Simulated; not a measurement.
# C with a defect (P on a C site): a single-point run

The task is a single point on C with a defect (P on a C site) that gives the gradients at the nuclei.

Computed with an electronic-structure code (DFT, PBE, plane-wave PAW, default files, scalar-relativistic, unless a step's input says otherwise).

## (1) The starting structure

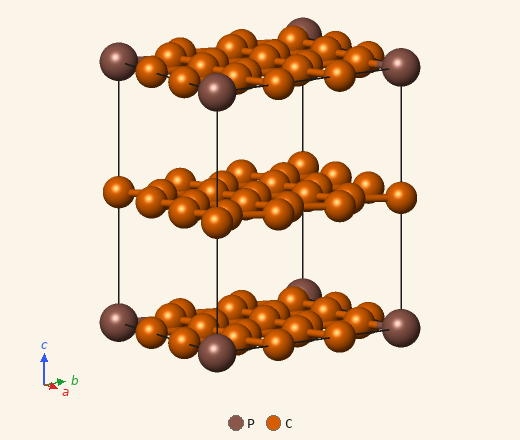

The starting structure, seen slightly off an axis (phosphorus brown, carbon orange). Atoms on the faces are drawn again on the opposite ones.

Coordinates:

```
CELL_PARAMETERS angstrom
7.41000 0.00000 0.00000
-3.70500 6.41725 0.00000
0.00000 0.00000 6.79000
ATOMIC_POSITIONS crystal
P 0.00000 0.00000 0.00000
C 0.00000 0.33333 0.00000
C 0.00000 0.66667 0.00000
C 0.33333 0.00000 0.00000
C 0.33333 0.33333 0.00000
C 0.33333 0.66667 0.00000
C 0.66667 0.00000 0.00000
C 0.66667 0.33333 0.00000
C 0.66667 0.66667 0.00000
C 0.00000 0.00000 0.50000
C 0.00000 0.33333 0.50000
C 0.00000 0.66667 0.50000
C 0.33333 0.00000 0.50000
C 0.33333 0.33333 0.50000
C 0.33333 0.66667 0.50000
C 0.66667 0.00000 0.50000
C 0.66667 0.33333 0.50000
C 0.66667 0.66667 0.50000
C 0.11111 0.22222 0.00500
C 0.11111 0.55556 0.00500
C 0.11111 0.88889 0.00500
C 0.44444 0.22222 0.00500
C 0.44444 0.55556 0.00500
C 0.44444 0.88889 0.00500
C 0.77778 0.22222 0.00500
C 0.77778 0.55556 0.00500
C 0.77778 0.88889 0.00500
C 0.22222 0.11111 0.50500
C 0.22222 0.44444 0.50500
C 0.22222 0.77778 0.50500
C 0.55556 0.11111 0.50500
C 0.55556 0.44444 0.50500
C 0.55556 0.77778 0.50500
C 0.88889 0.11111 0.50500
C 0.88889 0.44444 0.50500
C 0.88889 0.77778 0.50500
```

## (2) The run

input.yaml reads:

```yaml
crystal:
  lattice:
    - [7.41, 0.0, 0.0]
    - [-3.705, 6.4172482419, 0.0]
    - [0.0, 0.0, 6.79]
  atoms:
    - { symbol: P, position: [0.0, 0.0, 0.0] }
    - { symbol: C, position: [0.0, 0.3333333333, 0.0] }
    - { symbol: C, position: [0.0, 0.6666666667, 0.0] }
    - { symbol: C, position: [0.3333333333, 0.0, 0.0] }
    - { symbol: C, position: [0.3333333333, 0.3333333333, 0.0] }
    - { symbol: C, position: [0.3333333333, 0.6666666667, 0.0] }
    - { symbol: C, position: [0.6666666667, 0.0, 0.0] }
    - { symbol: C, position: [0.6666666667, 0.3333333333, 0.0] }
    - { symbol: C, position: [0.6666666667, 0.6666666667, 0.0] }
    - { symbol: C, position: [0.0, 0.0, 0.5] }
    - { symbol: C, position: [0.0, 0.3333333333, 0.5] }
    - { symbol: C, position: [0.0, 0.6666666667, 0.5] }
    - { symbol: C, position: [0.3333333333, 0.0, 0.5] }
    - { symbol: C, position: [0.3333333333, 0.3333333333, 0.5] }
    - { symbol: C, position: [0.3333333333, 0.6666666667, 0.5] }
    - { symbol: C, position: [0.6666666667, 0.0, 0.5] }
    - { symbol: C, position: [0.6666666667, 0.3333333333, 0.5] }
    - { symbol: C, position: [0.6666666667, 0.6666666667, 0.5] }
    - { symbol: C, position: [0.1111111111, 0.2222222222, 0.005] }
    - { symbol: C, position: [0.1111111111, 0.5555555556, 0.005] }
    - { symbol: C, position: [0.1111111111, 0.8888888889, 0.005] }
    - { symbol: C, position: [0.4444444444, 0.2222222222, 0.005] }
    - { symbol: C, position: [0.4444444444, 0.5555555556, 0.005] }
    - { symbol: C, position: [0.4444444444, 0.8888888889, 0.005] }
    - { symbol: C, position: [0.7777777778, 0.2222222222, 0.005] }
    - { symbol: C, position: [0.7777777778, 0.5555555556, 0.005] }
    - { symbol: C, position: [0.7777777778, 0.8888888889, 0.005] }
    - { symbol: C, position: [0.2222222222, 0.1111111111, 0.505] }
    - { symbol: C, position: [0.2222222222, 0.4444444444, 0.505] }
    - { symbol: C, position: [0.2222222222, 0.7777777778, 0.505] }
    - { symbol: C, position: [0.5555555556, 0.1111111111, 0.505] }
    - { symbol: C, position: [0.5555555556, 0.4444444444, 0.505] }
    - { symbol: C, position: [0.5555555556, 0.7777777778, 0.505] }
    - { symbol: C, position: [0.8888888889, 0.1111111111, 0.505] }
    - { symbol: C, position: [0.8888888889, 0.4444444444, 0.505] }
    - { symbol: C, position: [0.8888888889, 0.7777777778, 0.505] }
total_charge: 1
kpoints:
  mp_grid: { grid: [3, 3, 3] }
scf:
  occupations: { method: fermi_dirac, width: 0.01 }
  max_iter: 80
hamiltonian:
  xc: pbe
  pseudopotentials: { kind: paw }
output:
  forces: true
  stress: true
  populations: true
  efg: { contact_densities: true }
basis:
  ecutrho_ratio: 2
```

On the command line:

```sh
> dft run input.yaml --threads 1 --pin off --max-ram 2560MiB --backend cpu --events-out ev --progress --plain --runs-dir out
```

Log:

```text
Warning: basis.ecutrho_ratio = 2 (ecutrho = 840 eV) is below the records' recommended 1680 eV
settings of this run that can trade accuracy for cost: basis.ecutrho_ratio < 4. Do not mix this run's numbers with those of runs without the same settings; the input reference describes each key
Warning: RAYON_NUM_THREADS=1 ignored (pool sized by the plan → 1); use --threads N
Engine: dft, x86_64-unknown-linux-gnu
Pseudopotentials: kind: paw
Pseudopotential: P, paw, valence charge 5, recommended cutoff 420 eV (normal), P.paw
Pseudopotential: C, paw, valence charge 4, recommended cutoff 420 eV (normal), C.paw
Functional definition: PBE
  parameter kappa = 0.804
  parameter beta = 0.06672455060314922
  exchange = pbe_x(kappa = kappa, mu = beta*pi^2/3)
  correlation = pbe_c(beta = beta)
Crystal: 36 atoms, lattice volume = 322.877 Å³
Basis set: ecut = 420 eV, 6299 PW (Γ), exchange–correlation on 96×96×80 points (8 copies of the dense FFT grid, shifted against one another)
Bands: 108, of which v1, the nominal top of the filled ones, is band 72 counted from 1 (71 counted from 0)
Symmetry: 6 space group operations
Space group: P3m1 (ITA 156), of the structure as read, at distance tolerance 6.9e-5 Å
k-points: 7 of 27 (time reversal used)
Non-local potential: P, projectors of the file, l = 0: 2, l = 1: 2, l = 2: 2
Non-local potential: C, projectors of the file, l = 0: 2, l = 1: 2, l = 2: 1
PAW form: soft (Blöchl's): semilocal exchange-correlation on the pseudo side does not see the compensation charge
PAW one-centre angular grid: P, 110 points (default); XC on 64 Gauss nodes
PAW one-centre angular grid: C, 110 points (default); XC on 64 Gauss nodes
Initial density: superposition of atomic densities (neutral atoms scaled as one to the charged cell's electrons: chi_scale 0, normalization atom), corrected by the library's trained network
Initial wavefunctions: pseudopotential atomic-orbital guess
Functional: x = pbe(κ = 0.804, μ = 0.2195149727645171), c = pbe(β = 0.06672455060314922)
SCF iter   1: F=—  HF=-9537.347022 eV  |F-HF|=—  |Δ(HF+E_count)|=         —  Δρ=8.97e-3  dr2=4.86e-1  ethr=1.77e-3  ⟨swp⟩=9.4  Hψ=4461  notcnv=0  defer=133
preconditioner: auto → Resta (q_TF=auto, 2.385 Å⁻¹)  ε∞=3.6  [insulator: Δε(μ)=0.276 eV  Ē_g=15.434 eV  σ=0.010 eV  W_gap=1.00  n_scr=70 (ndim 8)  ℏωp=24.8 eV  f_vac=0.004  D(μ)=0.00/eV (n_scr^D=0)  ε∞_Penn≈3.6]
SCF iter   2: F=—  HF=-9537.223940 eV  |F-HF|=—  |Δ(HF+E_count)|=   1.23e-1  Δρ=4.28e-3  dr2=8.20e-2  ethr=3.37e-4  ⟨swp⟩=3.0  Hψ=1100  notcnv=0  defer=207
SCF iter   3: F=—  HF=-9537.198368 eV  |F-HF|=—  |Δ(HF+E_count)|=   2.56e-2  Δρ=1.36e-3  dr2=9.40e-3  ethr=5.70e-5  ⟨swp⟩=3.0  Hψ=1087  notcnv=0  defer=207
[... 3 lines left out ...]
SCF iter   7: F=—  HF=-9537.196832 eV  |F-HF|=—  |Δ(HF+E_count)|=   6.28e-5  Δρ=1.79e-5  dr2=7.12e-7  ethr=7.85e-9  ⟨swp⟩=2.6  Hψ=1152  notcnv=0  defer=207
SCF iter   8: F=—  HF=-9537.196834 eV  |F-HF|=—  |Δ(HF+E_count)|=   1.55e-6  Δρ=5.15e-6  dr2=1.13e-7  ethr=6.94e-11  ⟨swp⟩=21.6  Hψ=6912  notcnv=0
SCF iter   9: F=-9537.196834 eV  HF=-9537.196834 eV  |F-HF|=5.54e-9  |Δ(HF+E_count)|=   2.90e-8  Δρ=1.29e-6  dr2=4.75e-9  ethr=6.94e-11  ⟨swp⟩=4.1  Hψ=2244  notcnv=0
SCF 1 converged in 9 iterations: F = -9537.196834 eV  dr2 = 4.75e-9
SCF converged after 9 iterations
Free energy (F): -9537.196834 eV
Harris-Foulkes:  -9537.196834 eV  (|F-HF|=5.54e-9)
Internal energy: -9537.196834 eV  (E = F + TS)
E sigma→0 (E₀):  -9537.196834 eV
Fermi energy:    7.004958 eV
--- Per-component energies (eV) ---
  E_band       = -300.561929
  E_kinetic    = 3266.811822
  E_local      = -5558.025734  (includes V_loc(G=0)·N_el)
  E_nonlocal   = 997.952876
  E_hartree    = 1689.830438
  E_xc         = -1740.650924
  E_vxc        = -2139.412002  (∫ρ·V_xc dr)
  E_paw        = -4048.603551  (= ΣΔE_a)
  E_vpaw       = -247.566436  (= ΣTr[D̂ρ^β])
  E_aug_tail   = 0.016944  (compensation charges beyond the density's cutoff)
  E_ewald      = -4144.528706
  E_smearing   = -0.000000  (= −TS)
  E_closure    = 0.000000  (closes the sum)
  E_deformation_potential = 14.013834  (in the stress; not in F)
  Σ components = -9537.196834   (vs F -9537.196834, Δ=0.00e0)
--- Forces (eV/Å), atoms counted from 1 ---
  atom   1  P      0.00000000    -0.00000000    -0.73335932
  atom   2  C     -0.61654225     0.61389790     0.55815465
  atom   3  C      0.22338005    -0.84089020     0.55815465
  atom   4  C      0.83992230     0.22699230     0.55815465
  atom   5  C      0.61654225     0.61389790     0.55815465
  atom   6  C      0.00000000    -0.00000000     0.56896611
  atom   7  C     -0.83992230     0.22699230     0.55815465
  atom   8  C      0.00000000    -0.00000000     0.56173072
  atom   9  C     -0.22338005    -0.84089020     0.55815465
  atom  10  C      0.00000000     0.00000000     0.57268761
  atom  11  C     -0.00706707     0.02661925     0.57399865
  atom  12  C      0.01951941    -0.01942988     0.57399865
  atom  13  C      0.02658648    -0.00718936     0.57399865
  atom  14  C      0.00706707     0.02661925     0.57399865
  atom  15  C      0.00000000     0.00000000     0.57451697
  atom  16  C     -0.02658648    -0.00718936     0.57399865
  atom  17  C      0.00000000     0.00000000     0.57389167
  atom  18  C     -0.01951941    -0.01942988     0.57399865
  atom  19  C      0.00000000    17.24691004    -0.10724545
  atom  20  C     -0.05832825    -0.03367583    -0.58344510
  atom  21  C     14.93626223    -8.62345502    -0.10724545
  atom  22  C      0.08177454     0.04721256    -0.56228135
  atom  23  C      0.05832825    -0.03367583    -0.58344510
  atom  24  C      0.00000000     0.06735166    -0.58344510
  atom  25  C     -0.08177454     0.04721256    -0.56228135
  atom  26  C      0.00000000    -0.09442511    -0.56228135
  atom  27  C    -14.93626223    -8.62345502    -0.10724545
  atom  28  C      0.07407686     0.04276830    -0.56995336
  atom  29  C      0.00000000     0.01875084    -0.57413378
  atom  30  C      0.01623870    -0.00937542    -0.57413378
  atom  31  C      0.00000000     0.02637534    -0.57346455
  atom  32  C      0.02284172    -0.01318767    -0.57346455
  atom  33  C     -0.01623870    -0.00937542    -0.57413378
  atom  34  C     -0.07407686     0.04276830    -0.56995336
  atom  35  C     -0.02284172    -0.01318767    -0.57346455
  atom  36  C      0.00000000    -0.08553659    -0.56995336
  max |Σ_I F_I| component: 2.17e-4 eV/Å
--- Stress (GPa, compression-positive) ---
       20.882154       0.000000       0.000000
        0.000000      20.882154      -0.000000
        0.000000      -0.000000       3.939876
  P = ⅓ Tr σ = 15.2347 GPa (152.347 kbar)
--- PAW observables at the nuclei: V_zz in 10²¹ V/m², potentials from the cell's mean, atoms counted from 1 ---
  atom   1  P  V_zz =   +14.411752   η = 0.0000   by run symmetry: allowed
            electrostatic potential = -1494.591515 V   contact ρ = 16014.590543 e/Å³
  atom   2  C  V_zz =    +2.506548   η = 0.3146   by run symmetry: allowed
            electrostatic potential = -412.529305 V   contact ρ = 867.152855 e/Å³
  atom   3  C  V_zz =    +2.506548   η = 0.3146   by run symmetry: allowed
            electrostatic potential = -412.529305 V   contact ρ = 867.152854 e/Å³
  atom   4  C  V_zz =    +2.506548   η = 0.3146   by run symmetry: allowed
            electrostatic potential = -412.529305 V   contact ρ = 867.152855 e/Å³
  atom   5  C  V_zz =    +2.506548   η = 0.3146   by run symmetry: allowed
            electrostatic potential = -412.529305 V   contact ρ = 867.152855 e/Å³
  atom   6  C  V_zz =    +3.056119   η = 0.0000   by run symmetry: allowed
            electrostatic potential = -412.692148 V   contact ρ = 867.261236 e/Å³
  atom   7  C  V_zz =    +2.506548   η = 0.3146   by run symmetry: allowed
            electrostatic potential = -412.529305 V   contact ρ = 867.152855 e/Å³
  atom   8  C  V_zz =    +2.407668   η = 0.0000   by run symmetry: allowed
            electrostatic potential = -412.884603 V   contact ρ = 867.060203 e/Å³
  atom   9  C  V_zz =    +2.506548   η = 0.3146   by run symmetry: allowed
            electrostatic potential = -412.529305 V   contact ρ = 867.152854 e/Å³
  atom  10  C  V_zz =    +2.430287   η = 0.0000   by run symmetry: allowed
            electrostatic potential = -412.993020 V   contact ρ = 867.075093 e/Å³
  atom  11  C  V_zz =    +2.475689   η = 0.0141   by run symmetry: allowed
            electrostatic potential = -413.037426 V   contact ρ = 867.094645 e/Å³
  atom  12  C  V_zz =    +2.475689   η = 0.0141   by run symmetry: allowed
            electrostatic potential = -413.037426 V   contact ρ = 867.094645 e/Å³
  atom  13  C  V_zz =    +2.475689   η = 0.0141   by run symmetry: allowed
            electrostatic potential = -413.037426 V   contact ρ = 867.094645 e/Å³
  atom  14  C  V_zz =    +2.475689   η = 0.0141   by run symmetry: allowed
            electrostatic potential = -413.037426 V   contact ρ = 867.094645 e/Å³
  atom  15  C  V_zz =    +2.413950   η = 0.0000   by run symmetry: allowed
            electrostatic potential = -413.067794 V   contact ρ = 867.077918 e/Å³
  atom  16  C  V_zz =    +2.475689   η = 0.0141   by run symmetry: allowed
            electrostatic potential = -413.037426 V   contact ρ = 867.094645 e/Å³
  atom  17  C  V_zz =    +2.467632   η = 0.0000   by run symmetry: allowed
            electrostatic potential = -413.066632 V   contact ρ = 867.093662 e/Å³
  atom  18  C  V_zz =    +2.475689   η = 0.0141   by run symmetry: allowed
            electrostatic potential = -413.037426 V   contact ρ = 867.094645 e/Å³
  atom  19  C  V_zz =    -1.709685   η = 0.4880   by run symmetry: allowed
            electrostatic potential = -413.947919 V   contact ρ = 867.535452 e/Å³
  atom  20  C  V_zz =    +1.925678   η = 0.0690   by run symmetry: allowed
            electrostatic potential = -412.890357 V   contact ρ = 866.938040 e/Å³
  atom  21  C  V_zz =    -1.709685   η = 0.4880   by run symmetry: allowed
            electrostatic potential = -413.947919 V   contact ρ = 867.535451 e/Å³
  atom  22  C  V_zz =    +1.952643   η = 0.0876   by run symmetry: allowed
            electrostatic potential = -412.927764 V   contact ρ = 866.949265 e/Å³
  atom  23  C  V_zz =    +1.925678   η = 0.0690   by run symmetry: allowed
            electrostatic potential = -412.890357 V   contact ρ = 866.938040 e/Å³
  atom  24  C  V_zz =    +1.925678   η = 0.0690   by run symmetry: allowed
            electrostatic potential = -412.890357 V   contact ρ = 866.938040 e/Å³
  atom  25  C  V_zz =    +1.952643   η = 0.0876   by run symmetry: allowed
            electrostatic potential = -412.927764 V   contact ρ = 866.949265 e/Å³
  atom  26  C  V_zz =    +1.952643   η = 0.0876   by run symmetry: allowed
            electrostatic potential = -412.927764 V   contact ρ = 866.949265 e/Å³
  atom  27  C  V_zz =    -1.709685   η = 0.4880   by run symmetry: allowed
            electrostatic potential = -413.947919 V   contact ρ = 867.535451 e/Å³
  atom  28  C  V_zz =    +2.522976   η = 0.0218   by run symmetry: allowed
            electrostatic potential = -413.000243 V   contact ρ = 867.098972 e/Å³
  atom  29  C  V_zz =    +2.566526   η = 0.0063   by run symmetry: allowed
            electrostatic potential = -413.030087 V   contact ρ = 867.112227 e/Å³
  atom  30  C  V_zz =    +2.566526   η = 0.0063   by run symmetry: allowed
            electrostatic potential = -413.030087 V   contact ρ = 867.112227 e/Å³
  atom  31  C  V_zz =    +2.545801   η = 0.0105   by run symmetry: allowed
            electrostatic potential = -413.041013 V   contact ρ = 867.108204 e/Å³
  atom  32  C  V_zz =    +2.545801   η = 0.0105   by run symmetry: allowed
            electrostatic potential = -413.041013 V   contact ρ = 867.108204 e/Å³
  atom  33  C  V_zz =    +2.566526   η = 0.0063   by run symmetry: allowed
            electrostatic potential = -413.030087 V   contact ρ = 867.112227 e/Å³
  atom  34  C  V_zz =    +2.522976   η = 0.0218   by run symmetry: allowed
            electrostatic potential = -413.000243 V   contact ρ = 867.098972 e/Å³
  atom  35  C  V_zz =    +2.545801   η = 0.0105   by run symmetry: allowed
            electrostatic potential = -413.041013 V   contact ρ = 867.108204 e/Å³
  atom  36  C  V_zz =    +2.522976   η = 0.0218   by run symmetry: allowed
            electrostatic potential = -413.000243 V   contact ρ = 867.098972 e/Å³
--- Band table (eV; the first three rows and the last of 7) ---
[... 4 lines left out ...]
--- Löwdin populations: 36 sites ---
  site symbol       q [e]
     0      P      3.2985
     1      C      3.9025
     2      C      3.9025
     3      C      3.9025
     4      C      3.9025
     5      C      3.9154
     6      C      3.9025
     7      C      3.9341
     8      C      3.9025
     9      C      3.9757
    10      C      3.9473
    11      C      3.9473
    12      C      3.9473
    13      C      3.9473
    14      C      3.9474
    15      C      3.9473
    16      C      3.9436
    17      C      3.9473
    18      C      4.4061
    19      C      3.9576
    20      C      4.4061
    21      C      3.9632
    22      C      3.9576
    23      C      3.9576
    24      C      3.9632
    25      C      3.9632
    26      C      4.4061
    27      C      3.9548
    28      C      3.9426
    29      C      3.9426
    30      C      3.9404
    31      C      3.9404
    32      C      3.9426
    33      C      3.9548
    34      C      3.9404
    35      C      3.9548
  spilling = 0.009670 (of n_electrons = 144.000000)
settings of this run that can trade accuracy for cost: basis.ecutrho_ratio < 4. Do not mix this run's numbers with those of runs without the same settings; the input reference describes each key
```

Wall time 47 s (1 thread of AMD EPYC 7R43 (Zen 3), shared host); peak memory 0.71 GiB.

## (3) Checking the result

This run ends as converged, with warnings (cutoff below recommended). It gives a pressure of 15 GPa and a largest force of 17.2 eV/Å, which is large and calls for a look at the input.

In the input, basis.ecutrho_ratio is 2. The density cutoff must be at least four times the energy cutoff of the waves.

To check: delete basis.ecutrho_ratio (the default then holds).

## (4) A check with that setting changed

Changed as well, apart from the cure: scf.max_iter, output requests.

Edit input.yaml of step 2 so:

```diff
@@ -47,3 +47,2 @@
   occupations: { method: fermi_dirac, width: 0.01 }
-  max_iter: 80
 hamiltonian:
@@ -56,3 +55,5 @@
   efg: { contact_densities: true }
-basis:
-  ecutrho_ratio: 2
+  write_density: true
+  write_potential: true
+  elf: true
+  volumetric_format: npy
```

On the command line:

```sh
> dft run input.yaml --threads 1 --pin off --max-ram 2560MiB --backend cpu --events-out ev --progress --plain --runs-dir out
```

Excerpt of the output:

```text
[...]
Basis set: ecut = 420 eV, 6299 PW (Γ), exchange–correlation on 100×100×96 points (8 copies of the dense FFT grid, shifted against one another)
[...]
k-points: 7 of 27 (time reversal used)
[...]
SCF iter   1: F=—  HF=-9537.287074 eV  |F-HF|=—  |Δ(HF+E_count)|=         —  Δρ=8.96e-3  dr2=4.86e-1  ethr=1.77e-3  ⟨swp⟩=8.3  Hψ=4151  notcnv=0  defer=131
preconditioner: auto → Resta (q_TF=auto, 2.385 Å⁻¹)  ε∞=3.6  [insulator: Δε(μ)=0.276 eV  Ē_g=15.442 eV  σ=0.010 eV  W_gap=1.00  n_scr=70 (ndim 8)  ℏωp=24.8 eV  f_vac=0.004  D(μ)=0.00/eV (n_scr^D=0)  ε∞_Penn≈3.6]
SCF iter   2: F=—  HF=-9537.165592 eV  |F-HF|=—  |Δ(HF+E_count)|=   1.21e-1  Δρ=4.28e-3  dr2=8.18e-2  ethr=3.38e-4  ⟨swp⟩=2.0  Hψ=1022  notcnv=0  defer=207
[...]
SCF iter   7: F=—  HF=-9537.139237 eV  |F-HF|=—  |Δ(HF+E_count)|=   1.59e-4  Δρ=1.70e-5  dr2=6.63e-7  ethr=8.25e-9  ⟨swp⟩=2.0  Hψ=1140  notcnv=0  defer=207
SCF iter   8: F=-9537.139238 eV  HF=-9537.139238 eV  |F-HF|=2.24e-8  |Δ(HF+E_count)|=   1.36e-6  Δρ=4.38e-6  dr2=9.71e-8  ethr=6.94e-11  ⟨swp⟩=26.1  Hψ=8934  notcnv=0
[...]
SCF converged after 8 iterations
Free energy (F): -9537.139238 eV
[...]
E sigma→0 (E₀):  -9537.139238 eV
Fermi energy:    7.005133 eV
[...]
  P = ⅓ Tr σ = 15.0732 GPa (150.732 kbar)
[...]
```

Run time: 48 s. Hardware: 1 thread of AMD EPYC 7R43 (Zen 3), shared host; peak memory 0.73 GiB.

The printed gradients, by site: 10 of 14, those nearest the defect, the farthest of each element and the two largest gradients.

```csv
site,atoms,distance from the defect (Å),V_zz (10²¹ V/m²),η,C_Q (MHz)
P,1,0.00,14.40,0.00,–
C19,"19, 21, 27",1.43,-1.76,0.49,–
C2,"2, 3, 4, 5, …",2.47,2.56,0.31,–
C22,"22, 25, 26",2.85,1.99,0.09,–
C10,10,3.40,2.48,0.00,–
C28,"28, 34, 36",3.65,2.57,0.02,–
C20,"20, 23, 24",3.77,1.96,0.07,–
C11,"11, 12, 13, 14, …",4.20,2.53,0.01,–
C6,6,4.28,3.11,0.00,–
C15,15,5.46,2.46,0.00,–
```

C_Q = eQV_zz/h, which is 24.18 MHz for Q = 1 b and V_zz = 10²¹ V/m²; η = (V_xx − V_yy)/V_zz. Nuclear quadrupole moments: year-2017 set (Pyykkö). A dash under C_Q marks elements without a common quadrupolar isotope.

| run | ending | energy change | pressure (GPa) | gap (eV) | force (eV/Å) | cycles | time |
| --- | --- | --- | --- | --- | --- | --- | --- |
| first try | converged | -1.6 meV/atom | 15.2 | 0.40 | 17.25 | 9 | 47 s |
| second try | converged | 0 | 15.1 | 0.40 | 17.24 | 8 | 48 s (other work) |

## (5) Results

```
                           quantity                    value
                          first try  converged, 9 SCF cycles
                 fault in the input  density grid too coarse
                         second try  converged, 8 SCF cycles
energy (zero set by the potentials)            -9537.1392 eV
                           pressure                15.07 GPa
                    gap on the mesh                  0.40 eV
                      largest force              17.243 eV/Å
               largest V_zz in size   14.40 × 10²¹ V/m² at P
```

What this shows: Both runs converge, but the first lies -1.6 meV/atom from the second. The second, on usual settings, is the one to trust of the two, though its own convergence isn't tested here. The largest force in the second run is 17.243 eV/Å, so the atoms are not at their relaxed places.
